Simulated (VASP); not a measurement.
# A VASP study of Au (Gold) (LDA): structure first, properties next

What structure and properties does LDA give Au (Gold), and how near are they to the measured ones? The steps: relaxing cell and atoms (LDA), single point with fields (LDA), bands along the symmetry lines (LDA), total and projected DOS (LDA), volume scan with LDA, fit for LDA, elastic tensor by finite strains (LDA), core-level energies (LDA), bands along the symmetry lines (LDA + SOC) and ionic relaxation at fixed cell (LDA), changed input. Left out of this account: 1 further run (phonons: it ended without a result to show). The start is a cell from a database of measured crystal structures.

Calculated with VASP 6.6.1; LDA; plane waves and PAW (Au), in the first sound run; inputs show where later runs differ.

**What experiment says.**

For Au, fcc (bulk gold, literature value, 298 K), “Mechanisms for carbon adsorption on Au(110)-(2*1): A work function analysis” (2018, arxiv:1805.06931) quotes earlier work: lattice constant a (cubic lattice constant) 4.078 Å [Literature room-temperature value quoted in the computational methods part; includes …].

For Au, fcc (earlier literature value), “Exploring toroidal anvil profiles for larger sample volumes above 4 Mbar” (2024, pmc:11102561) quotes earlier work: bulk modulus (ambient isothermal K0) 167 GPa [Literature ultrasonic value used as fixed fit input; rounded, table lists 166.7 GPa].

Most raw output is cut from this account.

The database entry behind the starting cell differs from later determinations by our own check (about 0.15 % short), so it need not match the best structure at ambient conditions.

### Step 1. The starting structure

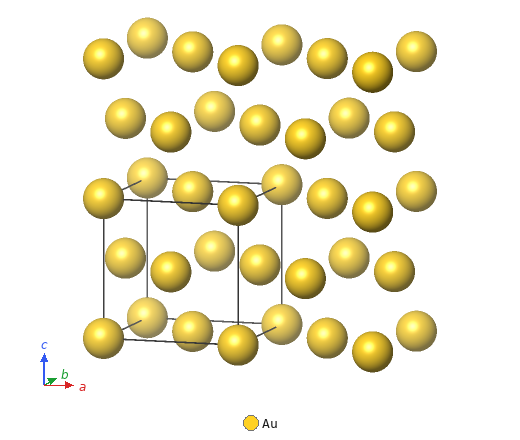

The cell as given, slightly off an axis (gold yellow). 2×1×2 cells are drawn. This picture shows the conventional cell, with its axes. Some periodic images of atoms are drawn too.

As a file:

```cif
data_structure
_symmetry_space_group_name_H-M 'P 1'
_symmetry_Int_Tables_number 1
_cell_length_a 2.8793
_cell_length_b 2.8793
_cell_length_c 2.8793
_cell_angle_alpha 60.000
_cell_angle_beta 60.000
_cell_angle_gamma 60.000
_cell_volume 16.88
loop_
_atom_site_label
_atom_site_type_symbol
_atom_site_fract_x
_atom_site_fract_y
_atom_site_fract_z
_atom_site_occupancy
Au1 Au 0.00000 0.00000 0.00000 1
```

### Step 2. Relaxing cell and atoms (LDA)

The start need not lie at this functional's minimum. ISIF = 3 frees volume, shape and positions, and EDIFFG sets the threshold on forces and stress at which the search stops. LDA, the lowest rung, knows the local density alone.

Contents of INCAR:

```
SYSTEM = Au
PREC = Accurate
ENCUT = 400
EDIFF = 1E-06
NELM = 100
ISMEAR = 1
SIGMA = 0.2
LREAL = .FALSE.
ALGO = Normal
GGA = CA
NBANDS = 11
LASPH = .TRUE.
LORBIT = 11
LWAVE = .FALSE.
LCHARG = .FALSE.
KPAR = 2
IBRION = 2
NSW = 60
ISIF = 3
EDIFFG = -0.01
```

Contents of POSCAR:

```
Au
1.0
    0.0000000000      2.0360000000      2.0360000000
    2.0360000000      0.0000000000      2.0360000000
    2.0360000000      2.0360000000      0.0000000000
Au
1
Direct
    0.0000000000      0.0000000000      0.0000000000
```

Contents of KPOINTS:

```
Automatic mesh
0
Gamma
8 8 8
0 0 0
```

PAW data sets: Au (LDA family, release 64).

Command:

```
$ mpirun -np 2 vasp_std
```

The job ended after 2.8 s (2 MPI ranks of Intel Xeon 6975P-C (Granite Rapids), shared host; peak memory 0.21 GiB; 4.2 s of CPU time).

This run has no spin polarisation. Its electron count is odd, so without a moment it is a metal by construction. The k-mesh is coarse for a metal. The run keeps the 48 symmetry operations of its start, so it cannot find a distortion of lower symmetry.

Relaxation path:

| step | energy less that of the first step (eV) | largest force (eV/Å) | pressure (GPa) | volume (Å³) |
| --- | --- | --- | --- | --- |
| 1 | 0.0000 | 0.0000 | -1.83 | 16.88 |
| 2 | 0.0026 | 0.0000 | 3.76 | 16.41 |
| 3 | -0.0009 | 0.0000 | 0.00 | 16.72 |

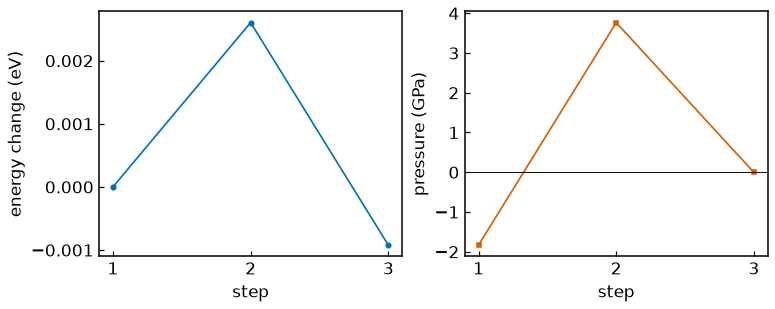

Energy and pressure along the relaxation.

| conventional cell, symmetrised | before | after | change |
| --- | --- | --- | --- |
| a (Å) | 4.072 | 4.059 | -0.3 % |
| b (Å) | 4.072 | 4.059 | -0.3 % |
| c (Å) | 4.072 | 4.059 | -0.3 % |
| volume (Å³/atom) | 16.88 | 16.72 | -1.0 % |

The relaxed structure:

```
Au
1.0
     0.00000    2.02952    2.02952
     2.02952    0.00000    2.02952
     2.02952    2.02952    0.00000
Au
1
Direct
  0.00000 0.00000 0.00000
```

Numbers from this step:

```
electrons                       : 11
bands                           : 11
irreducible k-points            : 29
symmetry operations             : 48
free energy (TOTEN)             : -4.403 eV
Fermi energy                    : 9.585 eV
pressure                        : -0.004122 GPa
metallic                        : yes
SCF cycles over all ionic steps : 22
```

It ends with forces that vanish by symmetry and a pressure of 0.00 GPa. The volume lies -1.0 % from that of the database's start, which holds the thermal and zero-point expansion of its experiment.

### Step 3. Single point with fields (LDA)

The relaxed cell gets a fresh self-consistent run, on a basis set for its own volume, to fix the density and to check the remaining stress.

Edit INCAR of step 2 so:

```diff
@@ -14,7 +14,5 @@
 LWAVE = .FALSE.
-LCHARG = .FALSE.
-KPAR = 2
-IBRION = 2
-NSW = 60
-ISIF = 3
-EDIFFG = -0.01
+LCHARG = .TRUE.
+ISIF = 2
+LELF = .TRUE.
+LVHAR = .TRUE.
```

Contents of POSCAR:

```
Au
1.0
    0.0000000000      2.0295231611      2.0295231611
    2.0295231611      0.0000000000      2.0295231611
    2.0295231611      2.0295231611      0.0000000000
Au
1
Direct
    0.0000000000      0.0000000000      0.0000000000
```

KPOINTS is that of step 2.

Command:

```
$ mpirun -np 2 vasp_std
```

It took 1.8 s on 2 MPI ranks; peak memory 0.2 GiB; 2.4 s of CPU time.

This step gave:

```
SCF cycles : 10
bands      : 12
pressure   : -0.01873 GPa
```

Valence electrons inside each PAW sphere by angular momentum. Sphere charges, by row:

| atom | s (e) | p (e) | d (e) | tot (e) |
| --- | --- | --- | --- | --- |
| Au1 | 0.553 | 0.369 | 8.762 | 9.684 |

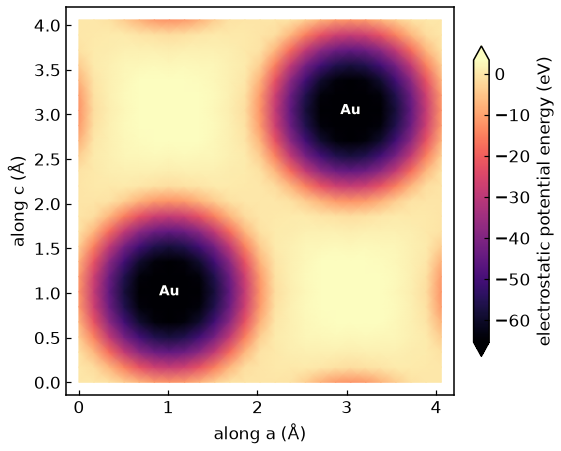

Electrostatic potential energy in the ac plane of the conventional cell at fractional y = 0.000, with atoms of Au within 0.2 Å of it. With pseudopotentials it is smooth inside the atoms' cores, unlike the true potential. The map starts off the cell's origin, so that atoms lie inside it.

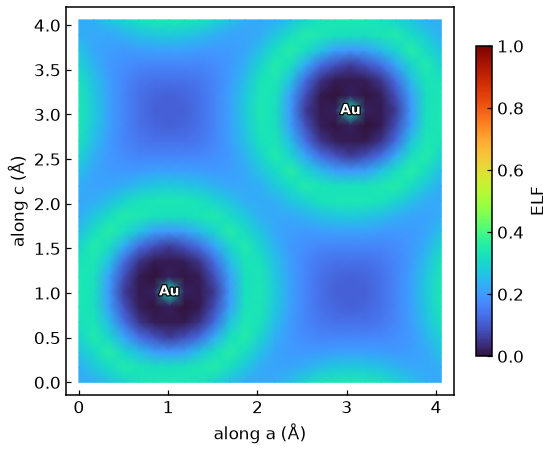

ELF in the ac plane of the conventional cell at fractional y = 0.000, with atoms of Au within 0.2 Å of it. It is the smooth field of the valence electrons, not physical close to the nuclei. The map starts off the cell's origin, so that atoms lie inside it.

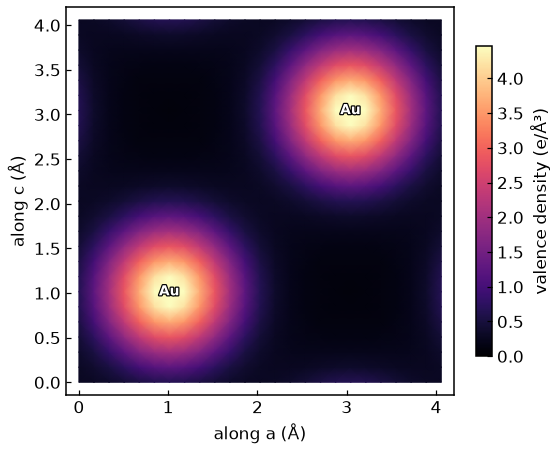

Valence density in the ac plane of the conventional cell at fractional y = 0.000, with atoms of Au within 0.2 Å of it. It is the smooth field of the valence electrons, not physical close to the nuclei. The map starts off the cell's origin, so that atoms lie inside it.

In this run the pressure is -0.02 GPa, small enough to go on.

### Step 4. Bands along the symmetry lines (LDA)

The mesh alone shows little of the dispersion and can miss band extrema, so KPOINTS_OPT adds a path through the symmetry points after the self-consistent cycle.

Contents of INCAR:

```
SYSTEM = Au
PREC = Accurate
ENCUT = 400
EDIFF = 1E-06
NELM = 100
ISMEAR = 1
SIGMA = 0.2
LREAL = .FALSE.
ALGO = Normal
GGA = CA
NBANDS = 16
LASPH = .TRUE.
LORBIT = 11
LWAVE = .FALSE.
LCHARG = .FALSE.
KPAR = 2
```

POSCAR is that of step 3.

KPOINTS is that of step 3.

Contents of KPOINTS_OPT:

```
Line mode
16
Line-mode
Reciprocal
  0.00000000   0.00000000   0.00000000 GAMMA
  0.50000000   0.00000000   0.50000000 X

  0.50000000   0.00000000   0.50000000 X
  0.50000000   0.25000000   0.75000000 W

  0.50000000   0.25000000   0.75000000 W
  0.37500000   0.37500000   0.75000000 K

  0.37500000   0.37500000   0.75000000 K
  0.00000000   0.00000000   0.00000000 GAMMA

  0.00000000   0.00000000   0.00000000 GAMMA
  0.50000000   0.50000000   0.50000000 L

  0.50000000   0.50000000   0.50000000 L
  0.62500000   0.25000000   0.62500000 U

  0.62500000   0.25000000   0.62500000 U
  0.50000000   0.25000000   0.75000000 W

  0.50000000   0.25000000   0.75000000 W
  0.50000000   0.50000000   0.50000000 L

  0.50000000   0.50000000   0.50000000 L
  0.37500000   0.37500000   0.75000000 K

  0.62500000   0.25000000   0.62500000 U
  0.50000000   0.00000000   0.50000000 X
```

Command:

```
$ mpirun -np 2 vasp_std
```

Run time: 5 s. Hardware: 2 MPI ranks; peak memory 0.22 GiB.

Spin-orbit coupling is off here; with elements this heavy it splits and shifts levels by tenths of an eV or more.

Numbers from this step:

* bands: 16
* pressure: -0.01795 GPa

The electronic bands at the labelled points (eV, zero at the Fermi level; # counts the bands kept):

| point | #2 | #3 | #4 | #5 | #6 | #7 | #8 |
| --- | --- | --- | --- | --- | --- | --- | --- |
| Γ | -4.78 | -4.78 | -4.78 | -3.19 | -3.19 | 14.48 | 18.55 |
| X | -6.92 | -1.98 | -1.60 | -1.60 | 0.93 | 5.93 | 10.00 |
| W | -5.27 | -5.27 | -3.36 | -1.60 | 4.80 | 6.36 | 6.36 |
| K | -5.97 | -3.91 | -2.89 | -2.07 | 3.89 | 4.72 | 7.57 |
| Γ | -4.78 | -4.78 | -4.78 | -3.19 | -3.19 | 14.48 | 18.55 |
| L | -4.81 | -4.81 | -1.94 | -1.94 | -1.07 | 3.19 | 13.94 |
| U | -5.97 | -3.91 | -2.89 | -2.07 | 3.89 | 4.72 | 7.57 |
| W | -5.27 | -5.27 | -3.36 | -1.60 | 4.80 | 6.36 | 6.36 |
| L | -4.81 | -4.81 | -1.94 | -1.94 | -1.07 | 3.19 | 13.94 |
| K | -5.97 | -3.91 | -2.89 | -2.07 | 3.89 | 4.72 | 7.57 |
| jump to U | -5.97 | -3.91 | -2.89 | -2.07 | 3.89 | 4.72 | 7.57 |
| X | -6.92 | -1.98 | -1.60 | -1.60 | 0.93 | 5.93 | 10.00 |

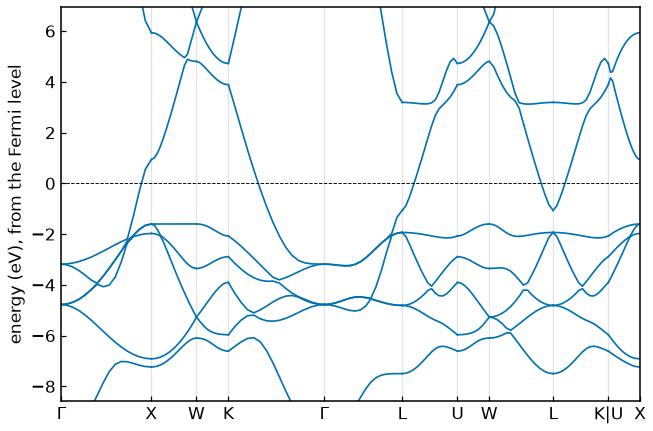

Electronic bands along the path.

There is no gap at this level.

### Step 5. Total and projected DOS (LDA)

A density of states needs more k-points than a total energy; ISMEAR = -5 takes tetrahedra, and LORBIT projects the states on the PAW spheres. The mesh is finer than in the run before.

Edit INCAR of step 4 so:

```diff
@@ -5,3 +5,3 @@
 NELM = 100
-ISMEAR = 1
+ISMEAR = -5
 SIGMA = 0.2
@@ -16 +16,2 @@
 KPAR = 2
+NEDOS = 2001
```

POSCAR is that of step 4.

Contents of KPOINTS:

```
Automatic mesh
0
Gamma
12 12 12
0 0 0
```

Command:

```
$ mpirun -np 2 vasp_std
```

It took 3.2 s on 2 MPI ranks; peak memory 0.23 GiB; 5.3 s of CPU time.

With tetrahedra the forces and stress of a metal are not exact derivatives of the energy.

This step gave:

```yaml
irreducible_k_points: 72
free_energy_toten: -4.445 eV
fermi_energy: 9.669 eV
pressure: -1.136 GPa
dos_at_the_fermi_level: 0.2797 states/eV/cell
```

The density of states has structure finer than the step of the table below, so its rows give means over 2 eV, whole bins alone (the curve runs from -12.0 to 7.93 eV). Peaks (eV: height): total -6.7: 1.85, -4.5: 3.76, -3.4: 2.21, -2.1: 2.91; Au d -6.6: 1.32, -4.5: 3.20, -3.4: 1.97, -2.1: 2.79; Au p -5.6: 0.0763, -4.5: 0.124, -3.9: 0.0963, 5.1: 0.117; Au s -7.1: 0.222, -4.5: 0.0463, 3.6: 0.137, 5.6: 0.125.

States under -12.0 eV and over 7.9 eV are left out. Table of density of states by energy, zero at the Fermi level; means over each step; values in states/eV/cell:

| energy (eV) | total | Au d | Au p | Au s |
| --- | --- | --- | --- | --- |
| -10 | 0.0328 | 3.9e-4 | 0.00102 | 0.0189 |
| -8 | 0.371 | 0.136 | 0.0168 | 0.114 |
| -6 | 1.64 | 1.26 | 0.0555 | 0.0723 |
| -4 | 2.03 | 1.73 | 0.0701 | 0.0290 |
| -2 | 1.26 | 1.16 | 0.0239 | 0.0194 |
| 0 | 0.286 | 0.144 | 0.0495 | 0.0404 |
| 2 | 0.274 | 0.0879 | 0.0566 | 0.0663 |
| 4 | 0.280 | 0.0683 | 0.0563 | 0.0882 |
| 6 | 0.348 | 0.0601 | 0.0944 | 0.0955 |

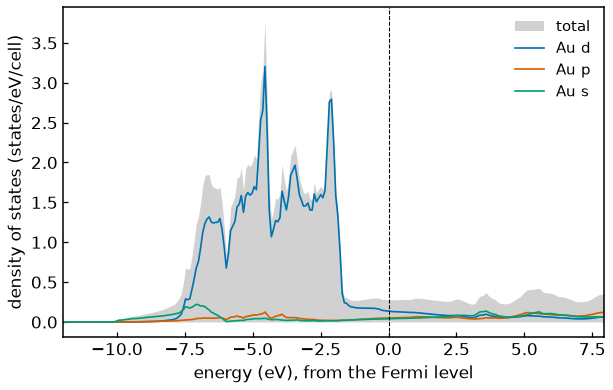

Density of states against energy.

The finer mesh and the other smearing move the Fermi level by +0.08 eV from the 8×8×8 run, one measure of the sampling error in the zero of the bands above. Of the states within 0.3 eV of the Fermi level, the largest shares in the PAW spheres are Au d 49 %, Au p 18 % and Au s 15 %. The rest lies in smaller channels or between the spheres.

### Step 6. Volume scan with LDA, volume scale 0.94

An equation of state needs energies on both sides of the minimum, all on one mesh and cutoff.

Contents of INCAR:

```
SYSTEM = Au
PREC = Accurate
ENCUT = 400
EDIFF = 1E-06
NELM = 100
ISMEAR = 1
SIGMA = 0.2
LREAL = .FALSE.
ALGO = Normal
GGA = CA
NBANDS = 11
LASPH = .TRUE.
LORBIT = 11
LWAVE = .FALSE.
LCHARG = .FALSE.
KPAR = 2
ISIF = 2
```

Contents of POSCAR:

```
Au
1.0
    0.0000000000      1.9880926959      1.9880926959
    1.9880926959      0.0000000000      1.9880926959
    1.9880926959      1.9880926959      0.0000000000
Au
1
Direct
    0.0000000000      0.0000000000      0.0000000000
```

Contents of KPOINTS:

```
Automatic mesh
0
Gamma
8 8 8
0 0 0
```

Command:

```
$ mpirun -np 2 vasp_std
```

Run time: 1.4 s. Hardware: 2 MPI ranks; peak memory 0.2 GiB; 1.8 s of CPU time.

The scan keeps the cell's shape and the fractional positions fixed.

This step gave:

- bands: 11
- irreducible k-points: 29
- free energy (TOTEN): -4.361 eV
- Fermi energy: 10.76 eV
- pressure: 14.08 GPa

The pressure here is 14.08 GPa.

### Step 7. Volume scan with LDA, volume scale 0.96

INCAR is that of step 6.

Contents of POSCAR:

```
Au
1.0
    0.0000000000      2.0020938100      2.0020938100
    2.0020938100      0.0000000000      2.0020938100
    2.0020938100      2.0020938100      0.0000000000
Au
1
Direct
    0.0000000000      0.0000000000      0.0000000000
```

KPOINTS is that of step 6.

Command:

```
$ mpirun -np 2 vasp_std
```

Wall time 1.4 s (2 MPI ranks); peak memory 0.2 GiB.

This step gave:

| Property | Result |
| --- | --- |
| free energy (TOTEN) | -4.385 eV |
| Fermi energy | 10.35 eV |
| pressure | 8.752 GPa |

The pressure falls from 14.08 to 8.75 GPa.

The run ends at a pressure of 8.75 GPa.

### Step 8. Volume scan with LDA, volume scale 0.98

INCAR is that of step 7.

Contents of POSCAR:

```
Au
1.0
    0.0000000000      2.0159017899      2.0159017899
    2.0159017899      0.0000000000      2.0159017899
    2.0159017899      2.0159017899      0.0000000000
Au
1
Direct
    0.0000000000      0.0000000000      0.0000000000
```

KPOINTS is that of step 7.

Command:

```
$ mpirun -np 2 vasp_std
```

The job ended after 1.6 s (2 MPI ranks; peak memory 0.21 GiB; 2 s of CPU time).

The pressure falls from 8.75 to 4.07 GPa.

The run ends at a pressure of 4.07 GPa.

### Step 9. Volume scan with LDA, volume scale 1

INCAR is that of step 8.

Contents of POSCAR:

```
Au
1.0
    0.0000000000      2.0295231611      2.0295231611
    2.0295231611      0.0000000000      2.0295231611
    2.0295231611      2.0295231611      0.0000000000
Au
1
Direct
    0.0000000000      0.0000000000      0.0000000000
```

KPOINTS is that of step 8.

Command:

```
$ mpirun -np 2 vasp_std
```

It took 1.4 s on 2 MPI ranks; peak memory 0.22 GiB; 1.9 s of CPU time.

The pressure falls from 4.07 to -0.02 GPa.

The run ends at a pressure of -0.02 GPa.

### Step 10. Volume scan with LDA, volume scale 1.02

INCAR is that of step 9.

Contents of POSCAR:

```
Au
1.0
    0.0000000000      2.0429641035      2.0429641035
    2.0429641035      0.0000000000      2.0429641035
    2.0429641035      2.0429641035      0.0000000000
Au
1
Direct
    0.0000000000      0.0000000000      0.0000000000
```

KPOINTS is that of step 9.

Command:

```
$ mpirun -np 2 vasp_std
```

Run time: 1.4 s. Hardware: 2 MPI ranks; peak memory 0.21 GiB; 1.7 s of CPU time.

The pressure falls from -0.02 to -3.64 GPa.

The run ends at a pressure of -3.64 GPa.

### Step 11. Volume scan with LDA, volume scale 1.04

INCAR is that of step 10.

Contents of POSCAR:

```
Au
1.0
    0.0000000000      2.0562304759      2.0562304759
    2.0562304759      0.0000000000      2.0562304759
    2.0562304759      2.0562304759      0.0000000000
Au
1
Direct
    0.0000000000      0.0000000000      0.0000000000
```

KPOINTS is that of step 10.

Command:

```
$ mpirun -np 2 vasp_std
```

It took 1.4 s on 2 MPI ranks; peak memory 0.21 GiB.

The pressure falls from -3.64 to -6.78 GPa.

The run ends at a pressure of -6.78 GPa.

### Step 12. Volume scan with LDA, volume scale 1.06

A prediction first. A parabola through the 6 pressures of evenly scaled cells so far, P = -0.05 -193.3 t +561 t² GPa with t = ln(V/V₁) and V₁ the volume at scale 1, gives -9.40 GPa at t = +0.0583.

INCAR is that of step 11.

Contents of POSCAR:

```
Au
1.0
    0.0000000000      2.0693278385      2.0693278385
    2.0693278385      0.0000000000      2.0693278385
    2.0693278385      2.0693278385      0.0000000000
Au
1
Direct
    0.0000000000      0.0000000000      0.0000000000
```

KPOINTS is that of step 11.

Command:

```
$ mpirun -np 2 vasp_std
```

Wall time 1.4 s (2 MPI ranks); peak memory 0.21 GiB.

The pressure falls from -6.78 to -9.50 GPa. The parabola predicted -9.40 GPa, +0.10 GPa off.

### Step 13. The series together

Times are for 2 MPI ranks of Intel Xeon 6975P-C (Granite Rapids), shared host. The series side by side:

| no. | volume scale | energy above the lowest point (meV/atom) | pressure (GPa) | time | memory (GiB) |
| --- | --- | --- | --- | --- | --- |
| 1 | 0.94 | 41.99 | 14.08 | 1.4 s | 0.2 |
| 2 | 0.96 | 17.93 | 8.752 | 1.4 s | 0.2 |
| 3 | 0.98 | 4.39 | 4.071 | 1.6 s | 0.21 |
| 4 | 1 | 0 | -0.02032 | 1.4 s | 0.22 |
| 5 | 1.02 | 3.65 | -3.637 | 1.4 s | 0.21 |
| 6 | 1.04 | 14.33 | -6.778 | 1.4 s | 0.21 |
| 7 | 1.06 | 31.08 | -9.505 | 1.4 s | 0.21 |

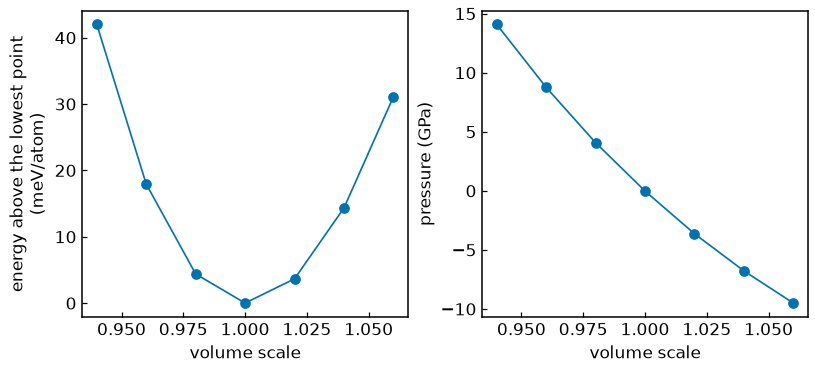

The series as plots.

### Step 14. Fit for LDA

This step: Birch-Murnaghan fit, LDA; plane waves and PAW (VASP 6.6.1).

This step runs nothing: it gathers the runs above.

This step gave:

| Item | Value |
| --- | --- |
| pressure derivative of the bulk modulus | 5.763 |
| r.m.s. error of the fit | 8.57e-6 eV/atom |
| minimum inside the sampled range | yes |
| bulk modulus | 191.4 GPa |
| equilibrium volume of the fit | 16.73 Å³/atom |

Energy above the fitted minimum against volume:

| volume (Å³/atom) | energy above the fitted minimum (eV/atom) |
| --- | --- |
| 15.716 | 0.0420 |
| 16.050 | 0.0179 |
| 16.385 | 0.00438 |
| 16.719 | -6.7e-6 |
| 17.053 | 0.00365 |
| 17.388 | 0.0143 |
| 17.722 | 0.0311 |

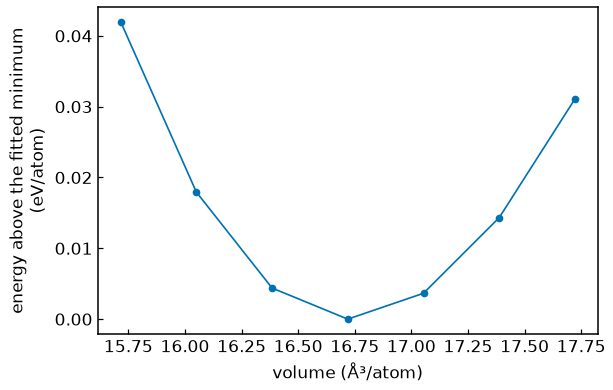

Energy above the fitted minimum against volume.

The fitted volume lies +0.04 % from the relaxed one.

[end of part 1 of 2]

[Lines on the potential files, build, host, timing and source positions are cut from VASP's logs without a mark.]

[Logs are printed without paths, hosts, clocks, repeated set-up lines and the standing remarks that a program may print on its own settings, such as how far it seeks lower states.]

[Hosts, paths, dates, database ids (printed as entryN), source tags and the programs' standing remarks are cut or masked in the printed files.]

[A measured line is paired with the nearest computed mode of its activity, which favours agreement.]

[In band tables of VASP the shares of atoms and orbitals are scaled to a sum of 1 inside the atoms' spheres.]
